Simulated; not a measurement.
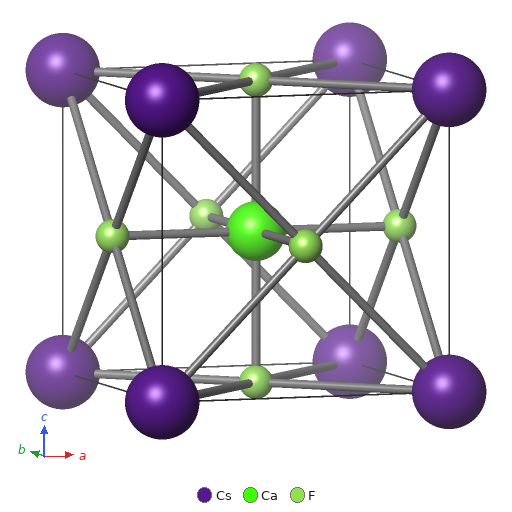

System: CsCaF₃, space group Pm-3m (No. 221). The picture shows the conventional cell.

Structure:
```yaml
crystal:
  lattice:
    - [4.49382, 0.00000, 0.00000]
    - [0.00000, 4.49382, 0.00000]
    - [0.00000, 0.00000, 4.49382]
  atoms:
    - { symbol: Cs, position: [0.00000, 0.00000, 0.00000] }
    - { symbol: Ca, position: [0.50000, 0.50000, 0.50000] }
    - { symbol: F, position: [0.00000, 0.50000, 0.50000] }
    - { symbol: F, position: [0.50000, 0.00000, 0.50000] }
    - { symbol: F, position: [0.50000, 0.50000, 0.00000] }
```

How it was computed, with an electronic-structure code: perturbation theory at the zone centre of a relaxed insulator, optical modes (intensities summed over a level), dielectric tensors and Born charges, a negative frequency is imaginary, spin-unpolarised plane waves. Level: PBEsol.

- periodic directions: 3
- potentials: PAW
- wave cutoff: 420 eV
- k mesh: 6×6×6

What does the calculation give for the infrared spectrum of the zone-centre phonons?

The strongest infrared line is at 358.7 cm⁻¹, followed by 179.7 (57 % of it) and 85.0 (24 % of it).

| frequency (cm⁻¹) | degeneracy | infrared ((debye/Å)²/amu) |
| --- | --- | --- |
| 85.0 | 3 | 3.81 |
| 121.0 | 3 | 0 |
| 179.7 | 3 | 9.21 |
| 358.7 | 3 | 16.1 |

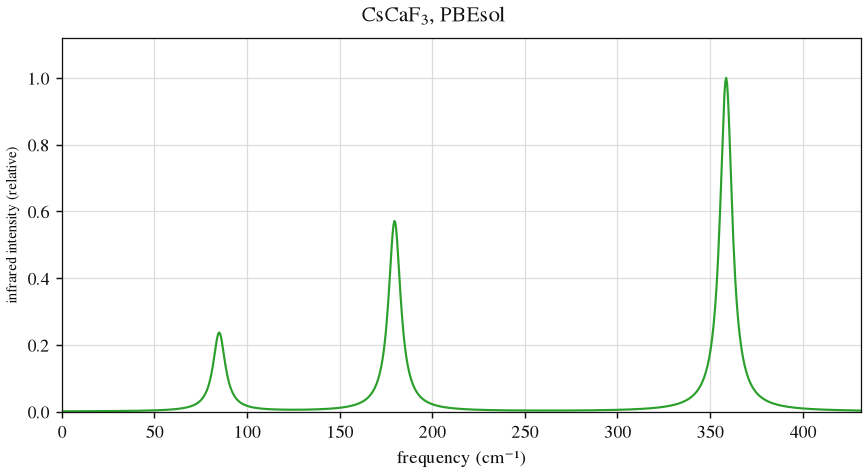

Lines are broadened by Lorentzians of 8 cm⁻¹ full width; the spectrum is scaled to its strongest line. These are zero-field (TO) frequencies; inactive modes don't show.

Run time: the PBEsol phonon run behind this needed 31 s on 4 threads of Arm Neoverse V2, with a peak memory of 1.1 GiB. The command was `dft run input.yaml --threads 4 --pin off --max-ram 5529MiB --backend cpu --events-out ev --progress --plain --runs-dir out`. The host was shared with other jobs. The program was a development build.
